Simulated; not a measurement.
# Structure of TaS₃

TaS₃ in the monoclinic space group P2₁/m; a = 9.199 Å, b = 3.291 Å, c = 14.097 Å and β = 107.5°. Cell and atoms were relaxed with PBEsol with D3(BJ) dispersion.

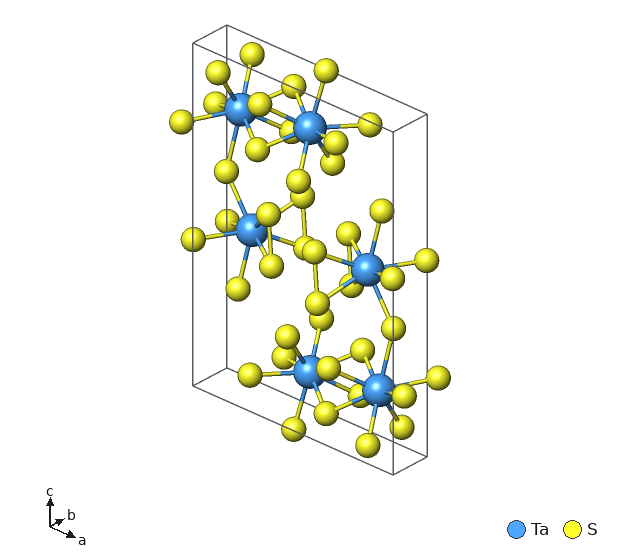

The frame is the conventional cell. Atoms beyond the cell are drawn where they complete the neighbours of those inside.

Around each Ta lie eight S, 2.45–2.68 Å away. The bonds drawn link the atoms into layers; none run from one layer to the next.

With 6 formula units in a cell of 407.1 Å³ the density is 6.78 g/cm³.

Measured cost: 3.2 min on 8 threads of Intel Xeon at 2.60GHz (Ice Lake), shared host (cell relaxation, PBEsol+D3(BJ), TaS3, 24 atoms, k-mesh 4×10×2, cutoff 420 eV).
